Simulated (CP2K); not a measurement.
# HF/def2-TZVPP run of H2CO (formaldehyde)

Aim: the vertical ionisation energy of H2CO (formaldehyde) at HF/def2-TZVPP, from 2 runs. 

The results are computed with CP2K 2026.2.

1 further run of the same task is left out (set aside as unsound or not needed).

**Experimental background.**

From NIST CCCBDB, for the gas: vertical ionisation energy 10.88 eV; dipole moment 2.33 D.

How close the calculation comes is told below.

**1. Starting point**

H2CO has 4 atoms, charge 0, and is taken as a singlet. SMILES: `C=O`. The shape is that of a PBE0-D4/def2-TZVP optimisation.

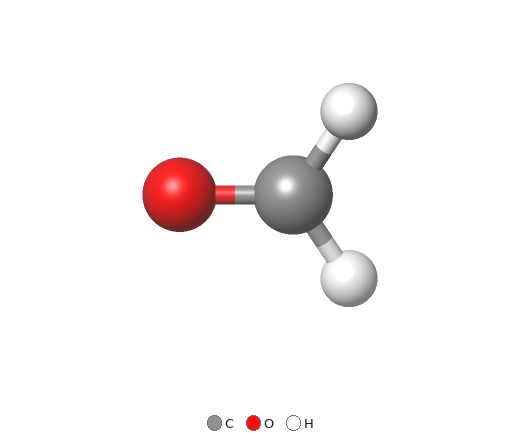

Viewed from a chosen angle; carbon grey, oxygen red, hydrogen white.

**2. A single-point energy at HF/def2-TZVPP**

molecule.xyz reads:

```xyz
4

C     -0.002800    -0.002200    -0.003300
O      0.692000     0.544400     0.801300
H     -0.544800     0.559700    -0.790500
H     -0.144300    -1.101900    -0.007500
```

job.inp reads:

```
&global
 project_name job
 run_type ENERGY
 print_level MEDIUM
&end global

&force_eval
 method Quickstep
 &dft
  basis_set_file_name ./def2_tzvpp.basis
  potential_file_name POTENTIAL
  # Quickstep
  &qs
   method GAPW
   eps_default 1.0E-10
  &end qs
  # real-space grids
  &mgrid
   cutoff 280
   rel_cutoff 50
   ngrids 4
  &end mgrid
  # isolated system
  &poisson
   periodic NONE
   poisson_solver MULTIPOLE
  &end poisson
  # self-consistent field
  &scf
   scf_guess ATOMIC
   eps_scf 1.0E-06
   max_scf 40
   &ot
    minimizer DIIS
    preconditioner FULL_ALL
   &end ot
   &outer_scf
    eps_scf 1.0E-06
    max_scf 5
   &end outer_scf
  &end scf
  &xc
   &xc_functional NONE
   &end xc_functional
   &hf
    fraction 1
    &screening
     eps_schwarz 1.0E-10
    &end screening
    &memory
     max_memory 1050
    &end memory
   &end hf
  &end xc
  # extra output
  &print
   &moments
    periodic F
    reference COM
    max_moment 1
   &end moments
   &mo_cubes
    nlumo 1
    nhomo -1
    write_cube F
   &end mo_cubes
   &lowdin ON
   &end lowdin
   &hirshfeld OFF
   &end hirshfeld
  &end print
 &end dft
 &subsys
  # box in angstrom
  &cell
   abc 8.2 8.7 8.6
   periodic NONE
  &end cell
  &topology
   coord_file_name molecule.xyz
   coord_file_format XYZ
   &center_coordinates
   &end center_coordinates
  &end topology
  &kind C
   basis_set def2-TZVPP
   potential ALL
   lebedev_grid 194
   radial_grid 100
  &end kind
  &kind O
   basis_set def2-TZVPP
   potential ALL
   lebedev_grid 194
   radial_grid 100
  &end kind
  &kind H
   basis_set def2-TZVPP
   potential ALL
   lebedev_grid 194
   radial_grid 100
  &end kind
 &end subsys
&end force_eval
```

Run with:

```bash
$ OMP_NUM_THREADS=1 cp2k.psmp job.inp > job.out
```

The program printed:

```text
CP2K| version string:                                       CP2K version 2026.2
[...]
 GLOBAL| Method name                                                        CP2K
[...]
 GLOBAL| Run type                                                         ENERGY
[...]
 DFT| Spin restricted Kohn-Sham (RKS) calculation                            RKS
 DFT| Multiplicity                                                             1
[...]
 DFT| Charge                                                                   0
[...]
 QS| Method:                                                                GAPW
[...]
 QS| Density cutoff [a.u.]:                                                140.0
[...]
 QS| Relative density cutoff [a.u.]:                                        25.0
[...]
                             - Atoms:                                          4
[...]
                             - Spherical basis functions:                     90
[...]
 Number of electrons:                                                         16
[...]
     1 OT DIIS     0.15E+00    4.1     0.20192496      -109.5398588729 -1.10E+02
[...]
    30 OT DIIS     0.15E+00    0.4     0.00000073      -113.9175808495 -7.54E-10
  *** SCF run converged in    30 steps ***
[...]
  Overlap energy of the core charge distribution:               0.00000381519747
  Self energy of the core charge distribution:               -104.84381476465852
  Core Hamiltonian energy:                                    -12.96367459259160
  Hartree energy:                                              31.35549062004924
  Exchange-correlation energy:                                  0.00000000000000
  Hartree-Fock Exchange energy:                               -14.09584262706590
[...]
                     Mulliken Population Analysis
 #  Atom  Element  Kind  Atomic population                           Net charge
       1     C        1          5.721519                              0.278481
       2     O        2          8.378483                             -0.378483
       3     H        3          0.950158                              0.049842
       4     H        3          0.949839                              0.050161
 # Total charge                             16.000000                  0.000000
[...]
  Dipole moment [Debye]
    X= -0.1608892E+01 Y= -0.1265327E+01 Z= -0.1859014E+01  Total=      2.7650537
[...]
 WARNING : did not converge in ot_eigensolver
 number of iterations          299  exceeded maximum
 current gradient / target gradient   4.1524441524312551E-005  /    1.0000000000000001E-005
[...]
 HOMO - LUMO gap [eV] :   15.046623
 ENERGY| Total FORCE_EVAL ( QS ) energy [hartree]           -113.917580849490179
[...]
```

Run time: 17 s. Hardware: 1 thread of Intel Xeon Platinum 8488C (Sapphire Rapids), shared host; peak memory 0.49 GiB.

**3. The doublet cation**

job.inp reads:

```
&global
   project_name job
   run_type ENERGY
   print_level MEDIUM
&end global

&force_eval
   method QS
   &dft
      basis_set_file_name ./def2_tzvpp.basis
      potential_file_name POTENTIAL
      charge 1
      multiplicity 2
      uks T
      ! Quickstep
      &qs
         method GAPW
         eps_default 1.0E-10
      &end qs
      ! real-space grids
      &mgrid
         cutoff 280
         rel_cutoff 50
         ngrids 4
      &end mgrid
      &poisson
         periodic NONE
         poisson_solver MULTIPOLE
      &end poisson
      ! self-consistent field
      &scf
         scf_guess ATOMIC
         eps_scf 1.0E-06
         max_scf 30
         &ot ON
            minimizer DIIS
            preconditioner FULL_ALL
         &end ot
         &outer_scf
            eps_scf 1.0E-06
            max_scf 5
         &end outer_scf
      &end scf
      &xc
         &xc_functional NONE
         &end xc_functional
         &hf
            fraction 1
            &screening
               eps_schwarz 1.0E-10
               screen_on_initial_p F
            &end screening
            &interaction_potential
               potential_type COULOMB
            &end interaction_potential
            &memory
               max_memory 1050
            &end memory
         &end hf
      &end xc
      &print
         &moments
            periodic F
            reference COM
            max_moment 1
         &end moments
         &mo_cubes
            nlumo 5
            nhomo -1
            write_cube F
         &end mo_cubes
         &lowdin ON
         &end lowdin
         &hirshfeld OFF
         &end hirshfeld
      &end print
   &end dft
   &subsys
      ! box in angstrom
      &cell
         abc [angstrom] 8.2 8.7 8.6
         periodic NONE
      &end cell
      &coord
         C     -0.002800    -0.002200    -0.003300
         O      0.692000     0.544400     0.801300
         H     -0.544800     0.559700    -0.790500
         H     -0.144300    -1.101900    -0.007500
      &end coord
      &topology
         &center_coordinates
         &end center_coordinates
      &end topology
      &kind C
         basis_set def2-TZVPP
         potential ALL
         lebedev_grid 194
         radial_grid 100
      &end kind
      &kind O
         basis_set def2-TZVPP
         potential ALL
         lebedev_grid 194
         radial_grid 100
      &end kind
      &kind H
         basis_set def2-TZVPP
         potential ALL
         lebedev_grid 194
         radial_grid 100
      &end kind
   &end subsys
&end force_eval
```

Run with:

```bash
$ OMP_NUM_THREADS=1 cp2k.psmp -i job.inp > job.out 2>&1
```

The program printed, cut to the lines that bear on the results:

```text
CP2K| version string:                                       CP2K version 2026.2
[...]
 GLOBAL| Method name                                                        CP2K
[...]
 GLOBAL| Run type                                                         ENERGY
[...]
 DFT| Spin unrestricted (spin-polarized) Kohn-Sham calculation               UKS
 DFT| Multiplicity                                                             2
[...]
 DFT| Charge                                                                   1
[...]
 QS| Method:                                                                GAPW
[...]
 QS| Density cutoff [a.u.]:                                                140.0
[...]
 QS| Relative density cutoff [a.u.]:                                        25.0
[...]
                             - Atoms:                                          4
[...]
                             - Spherical basis functions:                     90
[...]
 Number of electrons:                                                          8
[...]
     1 OT DIIS     0.15E+00    4.2     0.10613061      -109.3314397471 -1.09E+02
[...]
    11 OT DIIS     0.15E+00    0.6     0.00000084      -113.5701768911 -3.74E-09
  *** SCF run converged in    11 steps ***
[...]
  Overlap energy of the core charge distribution:               0.00000381519747
  Self energy of the core charge distribution:               -104.84381476465852
  Core Hamiltonian energy:                                    -13.37067742239445
  Hartree energy:                                              31.92526837217380
  Exchange-correlation energy:                                  0.00000000000000
  Hartree-Fock Exchange energy:                               -13.81564044176579
[...]
                     Mulliken Population Analysis
 #  Atom  Element  Kind  Atomic population (alpha,beta) Net charge  Spin moment
       1     C        1         2.644822     2.949312     0.405866    -0.304490
       2     O        2         4.458737     3.397914     0.143349     1.060823
       3     H        3         0.448315     0.326515     0.225170     0.121800
       4     H        3         0.448126     0.326259     0.225615     0.121867
[...]
  Dipole moment [Debye]
    X= -0.2003638E+01 Y= -0.1574471E+01 Z= -0.2318594E+01  Total=      3.4451993
[...]
 HOMO - LUMO gap [eV] :   17.983443
 ENERGY| Total FORCE_EVAL ( QS ) energy [hartree]           -113.570176891079541
[...]
```

Run time: 33 s. Hardware: 1 thread of Intel Xeon Platinum 8488C (Sapphire Rapids), shared host; peak memory 0.51 GiB.

**4. Results**

Level: HF/def2-TZVPP.

| quantity | value |
| --- | --- |
| singlet H2CO: total energy | -113.91758 Eh |
| singlet H2CO: dipole moment | 2.77 D |
| singlet H2CO: HOMO energy | -11.99 eV |
| singlet H2CO: LUMO energy | 3.06 eV |
| singlet H2CO: HOMO–LUMO gap | 15.05 eV |
| doublet cation: total energy | -113.57018 Eh |
| doublet cation: HOMO energy (highest over α and β) | -23.90 eV |
| doublet cation: LUMO energy (lowest over α and β) | -7.16 eV |
| doublet cation: ⟨S²⟩ | 0.786 |
| vertical ionisation energy (to the doublet cation) | 9.453 eV |

What this shows: The vertical ionisation energy comes to 9.45 eV (912 kJ/mol). −ε(HOMO) before ionisation, 11.99 eV, is 2.54 eV above this ionisation energy. The measured vertical value is 10.88 eV (NIST CCCBDB): this level is 1.43 eV (13 %) too low. At HF/def2-TZVPP: Experiment gives 2.33 D for the dipole moment (NIST CCCBDB), so the computed value is 0.44 D (19 %) too high.
